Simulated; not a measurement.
# AlN (F-43m): La_Al, q = 0

How does the lattice of AlN (F-43m) respond to La_Al at charge 0, and which states lie at the filling edge? The model is a cell of 54 host atoms with 1 Al taken out and 1 La put in.

Program: an electronic-structure code. Level of theory: plane-wave PAW DFT, r2SCAN; relaxation and single points of a defect supercell. Results are calculated unless marked as measured.

### Step 1. The starting structure

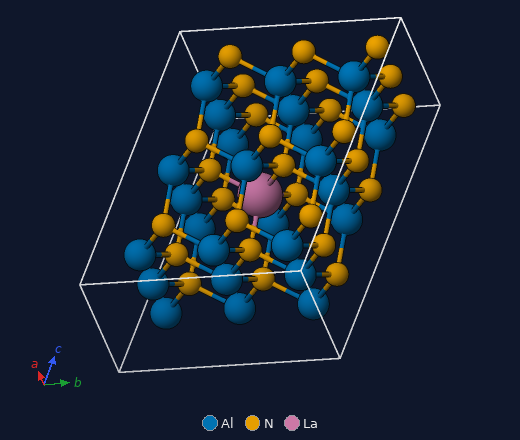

The cell as given, from a free direction (aluminium blue, nitrogen orange, lanthanum pink).

The cell holds 54 atoms: 26 Al, 27 N and 1 La. Its edges and angles: a = 9.269 Å, b = 9.269 Å, c = 9.269 Å, α = 60.0°, β = 60.0°, γ = 60.0°. It derives from AlN (space group F-43m). Nearest the centre at fractional (0.333, 0.667, 0.667): La35 at 0.00 Å, N34 at 1.89 Å, N30 at 1.89 Å, N18 at 1.89 Å, N36 at 1.89 Å, Al23 at 3.09 Å, Al31 at 3.09 Å, Al5 at 3.09 Å.

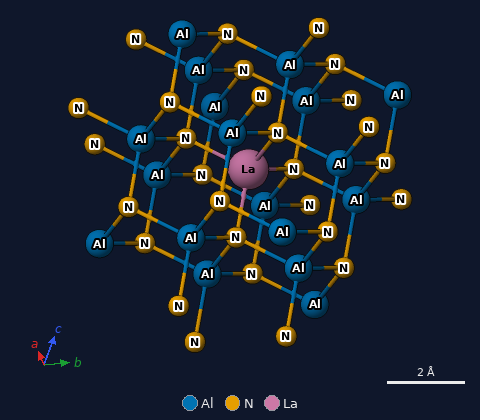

The atoms within 5 Å of the centre.

Structure file:

```xyz
54
Lattice="0.0000 6.5542 6.5542 6.5542 0.0000 6.5542 6.5542 6.5542 0.0000" Properties=species:S:1:pos:R:3 pbc="T T T"
Al    0.0000    0.0000    0.0000
N     1.0924    1.0924    1.0924
Al    2.1847    2.1847    0.0000
N     3.2771    3.2771    1.0924
Al    4.3695    4.3695    0.0000
N     5.4618    5.4618    1.0924
Al    2.1847    0.0000    2.1847
N     3.2771    1.0924    3.2771
Al    4.3695    2.1847    2.1847
N     5.4618    3.2771    3.2771
Al    6.5542    4.3695    2.1847
N     7.6466    5.4618    3.2771
Al    4.3695    0.0000    4.3695
N     5.4618    1.0924    5.4618
Al    6.5542    2.1847    4.3695
N     7.6466    3.2771    5.4618
Al    8.7389    4.3695    4.3695
N     9.8313    5.4618    5.4618
Al    0.0000    2.1847    2.1847
N     1.0924    3.2771    3.2771
Al    2.1847    4.3695    2.1847
N     3.2771    5.4618    3.2771
Al    4.3695    6.5542    2.1847
N     5.4618    7.6466    3.2771
Al    2.1847    2.1847    4.3695
N     3.2771    3.2771    5.4618
Al    4.3695    4.3695    4.3695
N     5.4618    5.4618    5.4618
Al    6.5542    6.5542    4.3695
N     7.6466    7.6466    5.4618
Al    4.3695    2.1847    6.5542
N     5.4618    3.2771    7.6466
Al    6.5542    4.3695    6.5542
N     7.6466    5.4618    7.6466
La    8.7389    6.5542    6.5542
N     9.8313    7.6466    7.6466
Al    0.0000    4.3695    4.3695
N     1.0924    5.4618    5.4618
Al    2.1847    6.5542    4.3695
N     3.2771    7.6466    5.4618
Al    4.3695    8.7389    4.3695
N     5.4618    9.8313    5.4618
Al    2.1847    4.3695    6.5542
N     3.2771    5.4618    7.6466
Al    4.3695    6.5542    6.5542
N     5.4618    7.6466    7.6466
Al    6.5542    8.7389    6.5542
N     7.6466    9.8313    7.6466
Al    4.3695    4.3695    8.7389
N     5.4618    5.4618    9.8313
Al    6.5542    6.5542    8.7389
N     7.6466    7.6466    9.8313
Al    8.7389    8.7389    8.7389
N     9.8313    9.8313    9.8313
```

The host's dielectric constants go in as inputs: 4.64 for the electrons alone, 8.51 with the ions, computed on the host (DFPT, PBEsol, on the r2SCAN cell), and a cell off the functional's own equilibrium shifts the ionic part.

The cell's shortest repeat is 9.3 Å.

### Step 2. Geometry, r2SCAN

Random displacements of about 0.05 Å break the site symmetry at the start, so that the relaxation can reach a distorted minimum if there is one. Forces are taken at one point at (¼, ¼, ¼).

q0.relax/input.yaml

```yaml
crystal:
  lattice:
    - [0.0, 2.18472995, 2.18472995]
    - [2.18472995, 0.0, 2.18472995]
    - [2.18472995, 2.18472995, 0.0]
  atoms:
    - { symbol: Al, position: [0.0, 0.0, 0.0] }
    - { symbol: "N", position: [0.25, 0.25, 0.25] }
  supercell: [3, 3, 3]
  defects: [{ substitution: { at: 34, symbol: La } }]
basis:
  ecutwfc: 500
  xc_grid: 2
hamiltonian:
  xc: r2scan
  pseudopotentials: { kind: paw, paw: { folder: soft_1 } }
kpoints:
  mp_grid: { grid: [1, 1, 1], shift: [0.25, 0.25, 0.25] }
scf:
  occupations: { method: fixed }
  max_iter: 100
output:
  forces: true
  charged_corrections: { epsilon: 4.64, static_epsilon: 8.51 }
relax:
  f_tol: 0.02
  max_steps: 80
  random_displacement: { amplitude: 0.05, seed: 265 }
checkpoint:
  write: "../q0.relax.run"
  compress: false
  write_wavefunctions: true
  write_every: 100000
```

Started as:

```console
> dft run input.yaml --threads 4 --pin off --max-ram 7536MiB --backend cpu --events-out ev --progress --plain --runs-dir out
```

Numbers of over 12 decimals in the logs are rounded to 6 here.

Log:

```text
[... repeated set-up lines and file paths are left out, and long positions are rounded to six places ...]
Engine: dft, x86_64-unknown-linux-gnu
Pseudopotentials: kind: paw
Pseudopotential: Al, paw, valence charge 3, recommended cutoff 500 eV (meta_gga), soft_1/Al.paw
Pseudopotential: N, paw, valence charge 5, recommended cutoff 500 eV (meta_gga), soft_1/N.paw
Pseudopotential: La, paw, valence charge 11, recommended cutoff 500 eV (meta_gga), soft_1/La.paw
Functional definition: r2SCAN
  parameter k0 = 0.174
  parameter k1 = 0.065
  parameter a1 = 4.9479
  exchange = r2scan_x(k0 = k0, k1 = k1, a1 = a1)
  correlation = r2scan_c
Crystal: 54 atoms, lattice volume = 563.102 Å³
Basis set: ecut = 500 eV, 14331 PW (Γ), exchange–correlation on 144×144×144 points (8 copies of the dense FFT grid, shifted against one another)
Bands: 166, of which v1, the nominal top of the filled ones, is band 112 counted from 1 (111 counted from 0)
Symmetry: 1 space group operations
k-points: 1
Non-local potential: Al, projectors of the file, l = 0: 2, l = 1: 2, l = 2: 1
Non-local potential: N, projectors of the file, l = 0: 2, l = 1: 2, l = 2: 1
Non-local potential: La, projectors of the file, l = 0: 3, l = 1: 2, l = 2: 2, l = 3: 3
PAW form: soft (Blöchl's): semilocal exchange-correlation on the pseudo side does not see the compensation charge
PAW frozen core: Al, regenerated for the run's functional (the file was generated under x = pbe(κ = 0.804, μ = 0.219515), c = pbe(β = 0.066725))
PAW frozen core: N, regenerated for the run's functional (the file was generated under x = pbe(κ = 0.804, μ = 0.219515), c = pbe(β = 0.066725))
PAW frozen core: La, regenerated for the run's functional (the file was generated under x = pbe(κ = 0.804, μ = 0.219515), c = pbe(β = 0.066725))
PAW one-centre angular grid: Al, 302 points (default); XC on 160 Gauss nodes
PAW one-centre angular grid: N, 302 points (default); XC on 160 Gauss nodes
PAW one-centre angular grid: La, 974 points (default); XC on 160 Gauss nodes
Initial density: superposition of atomic densities (chi_scale 0.1, normalization cell, long waves kept (reshape's long-wave potential 0.15 eV rms))
Initial wavefunctions: pseudopotential atomic-orbital guess
Functional: x = r2scan, c = r2scan; τ floored in thin density (d = 2e-4 eV/Å³)
SCF iter   1: F=—  HF=-30814.385291 eV  |F-HF|=—  |Δ(HF+E_count)|=         —  Δρ=1.39e-1  dr2=1.55e2  dr2_τ=1.58e1  ethr=3.10e-3  ⟨swp⟩=5.0  Hψ=546  notcnv=0  defer=47
preconditioner: auto → Resta (q_TF=auto, 2.340 Å⁻¹)  ε∞=3.7  [insulator: Δε(μ)=2.785 eV  Ē_g=14.266 eV  n_scr=112 (ndim 8)  ℏωp=23.3 eV  f_vac=0.000  ε∞_Penn≈3.7]
SCF iter   2: F=—  HF=-30775.145905 eV  |F-HF|=—  |Δ(HF+E_count)|=    3.92e1  Δρ=4.98e-2  dr2=1.40e1  dr2_τ=2.55e0  ethr=3.10e-3  ⟨swp⟩=4.0  Hψ=342  notcnv=0  defer=50
SCF iter   3: F=—  HF=-30776.684002 eV  |F-HF|=—  |Δ(HF+E_count)|=    1.54e0  Δρ=2.41e-2  dr2=2.21e0  dr2_τ=1.38e-1  ethr=3.10e-3  ⟨swp⟩=4.0  Hψ=294  notcnv=0  defer=51
SCF iter   4: F=—  HF=-30776.982466 eV  |F-HF|=—  |Δ(HF+E_count)|=   2.98e-1  Δρ=6.84e-3  dr2=2.69e-1  dr2_τ=5.25e-2  ethr=9.85e-4  ⟨swp⟩=3.0  Hψ=290  notcnv=0  defer=50
SCF iter   5: F=—  HF=-30776.939403 eV  |F-HF|=—  |Δ(HF+E_count)|=   4.31e-2  Δρ=1.43e-3  dr2=8.67e-3  dr2_τ=1.47e-3  ethr=1.20e-4  ⟨swp⟩=3.0  Hψ=231  notcnv=0  defer=52
SCF iter   6: F=—  HF=-30776.942086 eV  |F-HF|=—  |Δ(HF+E_count)|=   2.68e-3  Δρ=4.43e-4  dr2=9.47e-4  dr2_τ=1.37e-4  ethr=3.87e-6  ⟨swp⟩=2.0  Hψ=287  notcnv=0  defer=52
SCF iter   7: F=—  HF=-30776.942383 eV  |F-HF|=—  |Δ(HF+E_count)|=   2.96e-4  Δρ=1.14e-4  dr2=7.21e-5  dr2_τ=6.88e-6  ethr=4.23e-7  ⟨swp⟩=2.0  Hψ=230  notcnv=0  defer=52
SCF iter   8: F=-30776.942390 eV  HF=-30776.942393 eV  |F-HF|=3.89e-6  |Δ(HF+E_count)|=   1.08e-5  Δρ=3.87e-5  dr2=7.49e-6  dr2_τ=1.29e-6  ethr=4.46e-9  ⟨swp⟩=4.0  Hψ=506  notcnv=0
SCF 1 converged in 8 iterations: F = -30776.942390 eV  dr2 = 7.49e-6
  greatest PAW one-centre occupation: 0.959 electrons in one spin orbital (limit 2), on the La atom at site 34 (counted from 0), in its partial waves of l = 0
relax step   1: F+E_penalty+E_count = -30776.94238953 eV  Δ(F+E_penalty+E_count) = +0.000e0 eV  max|allowed force component| = 8.439e0 eV/Å  Δτ_max = 0.0000 Å  (8 SCF iters, dr2 threshold 1.00e-5 eV, accepted)
[... the SCF cycles and remarks between the steps are left out from here to the last step ...]
relax step   2: F+E_penalty+E_count = -30783.96331761 eV  Δ(F+E_penalty+E_count) = -7.021e0 eV  max|allowed force component| = 3.296e0 eV/Å  Δτ_max = 0.1964 Å  (6 SCF iters, dr2 threshold 1.00e-4 eV, accepted)
relax step   3: F+E_penalty+E_count = -30785.96255165 eV  Δ(F+E_penalty+E_count) = -1.999e0 eV  max|allowed force component| = 4.598e-1 eV/Å  Δτ_max = 0.2000 Å  (6 SCF iters, dr2 threshold 1.00e-4 eV, accepted)
relax step   4: F+E_penalty+E_count = -30786.00321325 eV  Δ(F+E_penalty+E_count) = -4.066e-2 eV  max|allowed force component| = 7.951e-2 eV/Å  Δτ_max = 0.0390 Å  (5 SCF iters, dr2 threshold 1.32e-5 eV, accepted)
relax step   5: F+E_penalty+E_count = -30786.00636960 eV  Δ(F+E_penalty+E_count) = -3.156e-3 eV  max|allowed force component| = 4.661e-2 eV/Å  Δτ_max = 0.0092 Å  (6 SCF iters, accepted)
SCF iter   1: F=—  HF=-30786.007018 eV  |F-HF|=—  |Δ(HF+E_count)|=         —  Δρ=6.04e-4  dr2=2.08e-3  dr2_τ=4.82e-3  ethr=6.69e-6  ⟨swp⟩=5.0  Hψ=335  notcnv=0  defer=52
SCF iter   2: F=—  HF=-30786.007400 eV  |F-HF|=—  |Δ(HF+E_count)|=   3.81e-4  Δρ=3.18e-4  dr2=4.50e-4  dr2_τ=2.23e-5  ethr=9.28e-7  ⟨swp⟩=2.0  Hψ=288  notcnv=0  defer=52
SCF iter   3: F=—  HF=-30786.007346 eV  |F-HF|=—  |Δ(HF+E_count)|=   5.43e-5  Δρ=9.63e-5  dr2=5.02e-5  dr2_τ=8.99e-6  ethr=2.01e-7  ⟨swp⟩=2.0  Hψ=226  notcnv=0  defer=50
SCF iter   4: F=—  HF=-30786.007106 eV  |F-HF|=—  |Δ(HF+E_count)|=   2.40e-4  Δρ=2.36e-5  dr2=2.03e-6  dr2_τ=1.71e-7  ethr=2.24e-8  ⟨swp⟩=2.0  Hψ=226  notcnv=0  defer=50
SCF iter   5: F=—  HF=-30786.007107 eV  |F-HF|=—  |Δ(HF+E_count)|=   1.16e-6  Δρ=5.89e-6  dr2=1.77e-7  dr2_τ=3.30e-8  ethr=9.04e-10  ⟨swp⟩=2.0  Hψ=228  notcnv=0  defer=50
SCF iter   6: F=-30786.007107 eV  HF=-30786.007107 eV  |F-HF|=5.11e-9  |Δ(HF+E_count)|=   9.80e-9  Δρ=1.71e-6  dr2=1.45e-8  dr2_τ=2.13e-9  ethr=4.46e-11  ⟨swp⟩=4.0  Hψ=506  notcnv=0
SCF 6 converged in 6 iterations: F = -30786.007107 eV  dr2 = 1.45e-8
relax step   6: F+E_penalty+E_count = -30786.00710694 eV  Δ(F+E_penalty+E_count) = -7.373e-4 eV  max|allowed force component| = 1.685e-2 eV/Å  Δτ_max = 0.0109 Å  (6 SCF iters, accepted)
NSCF: frozen V_eff on 1 k-points
the band table was solved once a step of the walk had ended and its energy, with any forces and stress, was formed, with the checks that follow a solve (972 applications of the Hamiltonian). They found nothing against the state; [...]
iter 1 solved again at ethr=6.49e-12 eV; its pass at ethr=3.10e-3 eV (dr2=1.45e-8 eV) is discarded
SCF iter   1: F=—  HF=-30786.007107 eV  |F-HF|=—  |Δ(HF+E_count)|=         —  Δρ=1.71e-6  dr2=1.45e-8  dr2_τ=2.13e-9  ethr=6.49e-12  ⟨swp⟩=1.0  Hψ=461  notcnv=0
SCF iter   2: F=-30786.007107 eV  HF=-30786.007107 eV  |F-HF|=1.06e-9  |Δ(HF+E_count)|=  2.55e-10  Δρ=6.89e-7  dr2=2.11e-9  dr2_τ=3.14e-10  ethr=6.48e-12  ⟨swp⟩=3.0  Hψ=390  notcnv=0
SCF 7 converged in 2 iterations: F = -30786.007107 eV  dr2 = 2.11e-9
NSCF: frozen V_eff on 1 k-points
the band table was solved once a step of the walk had ended and its energy, with any forces and stress, was formed, with the checks that follow a solve (627 applications of the Hamiltonian). They found nothing against the state; [...]
SCF converged after 2 iterations
Free energy (F): -30786.007107 eV
Harris-Foulkes:  -30786.007107 eV  (|F-HF|=1.06e-9)
Internal energy: -30786.007107 eV  (E = F + TS)
E sigma→0 (E₀):  -30786.007107 eV
Fermi energy:    7.983439 eV
--- Per-component energies (eV) ---
  E_band       = 362.868112
  E_kinetic    = 4463.233204
  E_local      = -5949.106284  (includes V_loc(G=0)·N_el)
  E_nonlocal   = 1256.680237
  E_hartree    = 2237.337659
  E_xc         = -2710.084237
  E_vxc        = -3322.681195  (∫ρ·V_xc dr)
  E_paw        = -21301.740584  (= ΣΔE_a)
  E_vpaw       = -736.736638  (= ΣTr[D̂ρ^β])
  E_aug_tail   = -0.000164  (compensation charges beyond the density's cutoff)
  E_vtau       = 176.803684  (kinetic-family band-sum trace: ∫τ·v_τ [+ j·A + Jᵃ·Aᵃ] dr)
  E_ewald      = -8780.034101
  E_core_change = -2.292837  (= ΣΔE_core)
  E_smearing   = -0.000000  (= −TS)
  E_closure    = 0.000000  (closes the sum)
  Σ components = -30786.007107   (vs F -30786.007107, Δ=0.00e0)
--- Forces (eV/Å), atoms counted from 1 ---
  atom   1  Al    -0.00092895     0.00293842    -0.00033686
  atom   2  N      0.00026293    -0.00432645    -0.00347490
  [... 2 atoms left out ...]
  atom   5  Al    -0.00387393     0.00804006    -0.00348434
  [... 7 atoms left out ...]
  atom  13  Al    -0.00836417    -0.00354815     0.00777990
  [... 4 atoms left out ...]
  atom  18  N      0.00828385    -0.00629298    -0.00498843
  [... 4 atoms left out ...]
  atom  23  Al     0.00189982    -0.00366147    -0.00160562
  [... 6 atoms left out ...]
  atom  30  N      0.00106703     0.00379913     0.00621625
  atom  31  Al    -0.00217991    -0.00810423    -0.00242650
  [... 2 atoms left out ...]
  atom  34  N     -0.00643770    -0.00228856     0.00718297
  atom  35  La     0.01013466     0.01702015     0.00143466
  atom  36  N     -0.00412297     0.00189691    -0.00257865
  [... 16 atoms left out ...]
  atom  53  Al    -0.00209450     0.00384415     0.00540401
  [... 1 atom left out ...]
  max |Σ_I F_I| component: 5.20e-2 eV/Å
--- Band table (eV) ---
  k-point 0: bands = ["-22.5100", "-8.4789", "-8.3730", "-8.3706", [... 158 left out ...] "18.1948", "18.1960", "18.3266", "18.3272"]
--- Relaxed structure (6 steps of the walk, 6 accepted, 0 SCFs on fresh bases) ---
  F+E_penalty+E_count = -30786.00710694 eV   max|allowed force component| = 1.685e-2 eV/Å
  atoms:
    - { symbol: Al, position: [0.001485, -0.000268, -0.000344] }
    - { symbol: N, position: [0.085336, 0.083350, 0.083296] }
    [... 2 atoms left out ...]
    - { symbol: Al, position: [-0.006707, 0.005609, 0.667994] }
    [... 7 atoms left out ...]
    - { symbol: Al, position: [-0.006729, 0.668054, 0.005610] }
    [... 4 atoms left out ...]
    - { symbol: N, position: [0.039452, 0.765614, 0.765603] }
    [... 4 atoms left out ...]
    - { symbol: Al, position: [0.336215, 0.003767, 0.667758] }
    [... 6 atoms left out ...]
    - { symbol: N, position: [0.433852, 0.371275, 0.765546] }
    - { symbol: Al, position: [0.336225, 0.667771, 0.003785] }
    [... 2 atoms left out ...]
    - { symbol: N, position: [0.433831, 0.765504, 0.371396] }
    - { symbol: La, position: [0.332511, 0.664478, 0.664485] }
    - { symbol: N, position: [0.431677, 0.763399, 0.763370] }
    [... 16 atoms left out ...]
    - { symbol: Al, position: [0.672039, 0.667827, 0.667790] }
    [... 1 atom left out ...]
```

It took 26 s on 4 threads of Intel Xeon Platinum 8559C (Emerald Rapids), shared host; peak memory 1.4 GiB; 97 s of CPU time.

The steps of the relaxation:

```
step  energy less that of the first step (eV)  largest force component (eV/Å)
   1                                   0.0000                          8.4390
   2                                  -7.0209                          3.2964
   3                                  -9.0202                          0.4598
   4                                  -9.0608                          0.0795
   5                                  -9.0640                          0.0466
   6                                  -9.0647                          0.0169
```

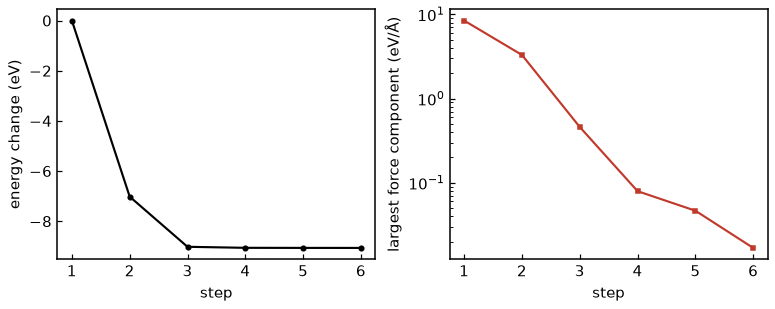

Energy and largest force along the relaxation.

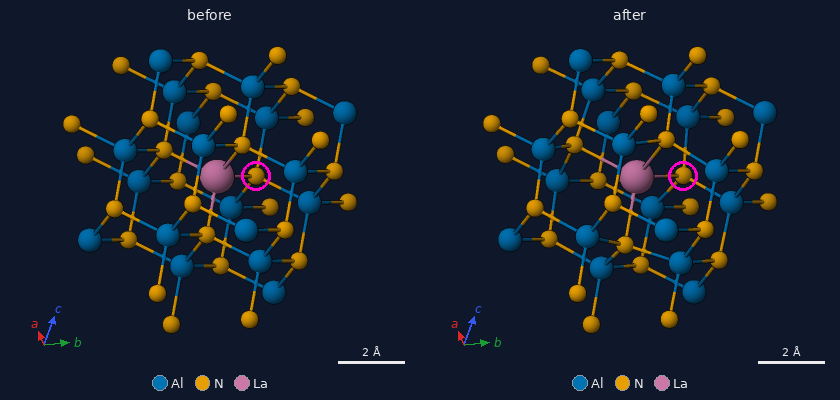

Before and after: the atoms that start within 5 Å of the centre. N18, which moves most, is ringed if it is among them.

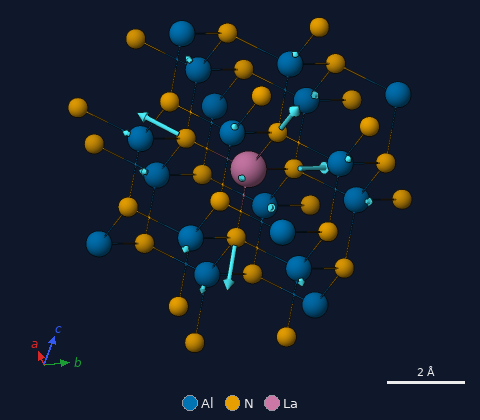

Displacements in the relaxation from the typed sites near the centre, exaggerated, the mean shift taken out; the longest in the cell stands for 0.34 Å.

The atoms that moved most (Å, from the sites as typed, ahead of the random displacement, the mean shift of all atoms taken out):

```
atom      dx      dy      dz  length
 N18   0.206  -0.195  -0.195   0.344
 N30  -0.194   0.205  -0.194   0.343
 N34  -0.193  -0.194   0.205   0.342
 N36   0.177   0.177   0.177   0.306
Al17   0.025  -0.049  -0.049   0.073
Al29  -0.048   0.025  -0.048   0.072
Al33  -0.048  -0.048   0.024   0.072
Al13   0.048  -0.017  -0.044   0.067
```

The largest force component ends at 0.0169 eV/Å, within the tolerance of 0.02 eV/Å. The energy fell by 9.06 eV, counted from the randomly displaced start.

Neighbours of La35 at the end:

```
atom  distance (Å)
 N18         2.219
 N34         2.219
 N30         2.220
 N36         2.248
Al17         3.118
Al33         3.119
Al29         3.119
 Al5         3.153
Al13         3.153
Al21         3.154
Al25         3.154
Al51         3.154
Al47         3.155
Al23         3.178
Al31         3.178
Al53         3.178
```

(Part 1 of 2 ends here.)

[Logs are printed without paths, hosts, clocks, repeated set-up lines and the standing remarks that a program may print on its own settings, such as how far it seeks lower states.]

[Hosts, paths, dates, database ids (printed as entryN), source tags and the programs' standing remarks are cut or masked in the printed files.]

[A defect's name tells the site on which it was built; relaxed atoms can leave that site.]

[For some hosts the program warned that the k-mesh of the response run may be too coarse for force constants and the static dielectric constant; such warnings are not shown here.]
